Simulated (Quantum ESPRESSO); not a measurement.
# X-ray emission from the valence band of 1H-MoS₂ monolayer

1H-MoS₂ monolayer, a = 3.153 Å in the plane. A PBE calculation by Quantum ESPRESSO (a plane-wave cutoff of 544 eV and 12 × 12 × 1 k-points). Each emission line was made from the density of states around the emitting atom, broadened by 0.2 eV (Gaussian, full width) and by the core hole's lifetime, without transition matrix elements; energies count from the valence-band top, not from the core level.

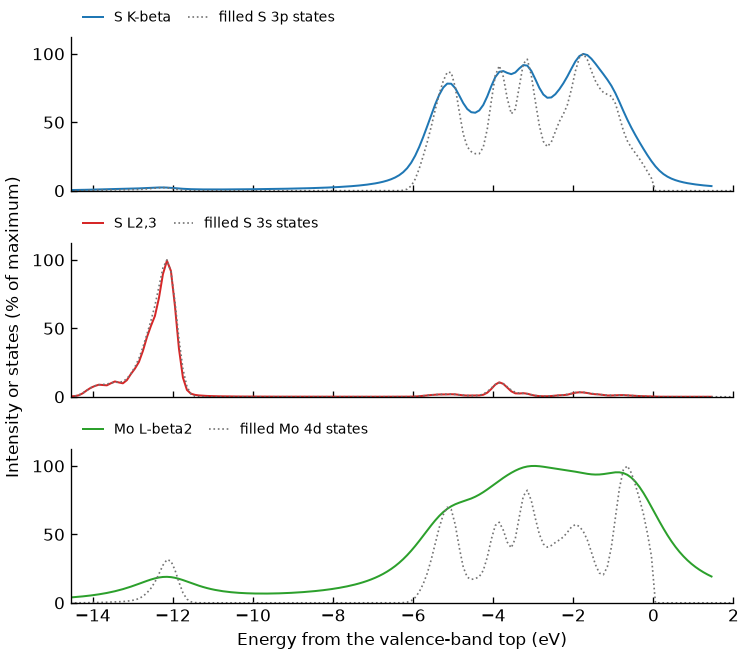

Maxima of at least 15 % of a line's height: S K-beta at −5.1 eV (79 %), −3.8 eV (88 %), −3.2 eV (92 %) and −1.7 eV (100 %); S L2,3 at −12.1 eV; Mo L-beta2 at −12.2 eV (19 %), −3.0 eV (100 %) and −0.9 eV (95 %). Each line shows only some of the states around its own atom: S K-beta the p states of S; S L2,3 the s and d states of S (this run's projection holds S 3s alone); Mo L-beta2 the d states of Mo.

Measured cost of this study's runs, whether or not they are used above (PBE, MoS2, 3 atoms, k-mesh 12×12×1, cutoff 544.2 eV), all on 8 MPI ranks of Arm Neoverse V2, shared host:

| program | run | wall time |
| --- | --- | --- |
| Quantum ESPRESSO's pw.x | SCF | 12 s |
| Quantum ESPRESSO's projwfc.x | projections | 0.89 s |

Each time is that of one step. Some steps read the files of earlier runs, which need not all be listed here.

[This study's Quantum ESPRESSO runs used version 7.5.]
